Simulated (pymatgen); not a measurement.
# Powder pattern of CaV₂O₄

CaV₂O₄, orthorhombic, space group Pnma (No. 62), a = 9.200 Å, b = 3.010 Å and c = 10.660 Å. What is shown is a simulation from the crystal structure: X-rays of 0.4959 Å, from 2° to 14°, kinematic theory, B factors of 0.6 to 1.0 Å². Only the 25 strongest lines are included.

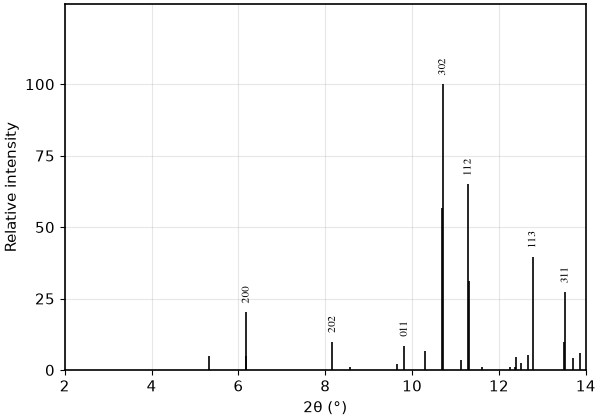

The strongest line is (302) at 2θ = 10.71°, which by Bragg's law belongs to a spacing of 2.658 Å. The next strongest, (112) at 11.29°, reaches 65 % of it. The first line, (002) at 5.33°, comes from the widest-spaced planes that reflect noticeably, 5.330 Å apart.

The nine strongest lines:

```
2θ (°)  d (Å)  hkl  planes  relative intensity
  6.18  4.600  200       2                  20
  8.17  3.482  202       4                  10
 10.68  2.665  004       2                  57
 10.71  2.658  302       4                 100
 11.29  2.521  112       8                  65
 11.30  2.519  210       4                  31
 12.78  2.228  113       8                  40
 13.49  2.112  402       4                  10
 13.52  2.106  311       8                  27
```

Cost of the run (pymatgen, X-ray powder pattern, CaV2O4): 2.1 s of wall time on 1 thread of Arm Neoverse N1, shared host.
